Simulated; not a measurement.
# Magnetic order in a calculation of GdB₂

GdB₂ (space group P6/mmm, No. 191). Collinear spins, PBEsol+U. Red arrows stand for moments up, blue ones for moments down; the arrows' direction in space is only a way to draw them. Other atoms are drawn small. Thin lines mark a cell that repeats in the calculation.

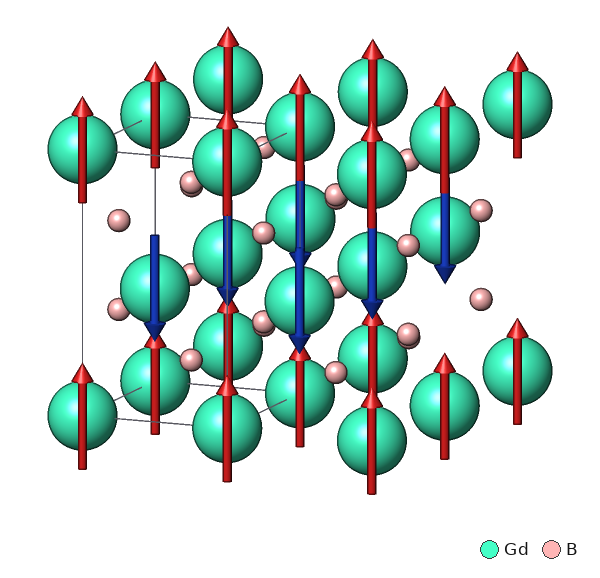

The Gd atoms carry 6.99 μB each, as the program attributes them to the atoms. Counted once each, as many moments point up as down, so the order is antiferromagnetic; the picture shows some atoms more than once. Seen from any one Gd atom, of the 6 Gd at 3.31 Å, 2 are parallel and 4 antiparallel; both Gd at 3.94 Å are parallel; of the 12 Gd at 5.15 Å, 4 are parallel and 8 antiparallel. Whether this order is the lowest in energy takes runs of other orders to tell.

Cost of the run (SCF, PBEsol+U, spin-polarised, GdB2, 6 atoms, k-mesh 12×6×8, cutoff 420 eV): 63 s of wall time on 2 threads of Arm Neoverse V1, shared host.
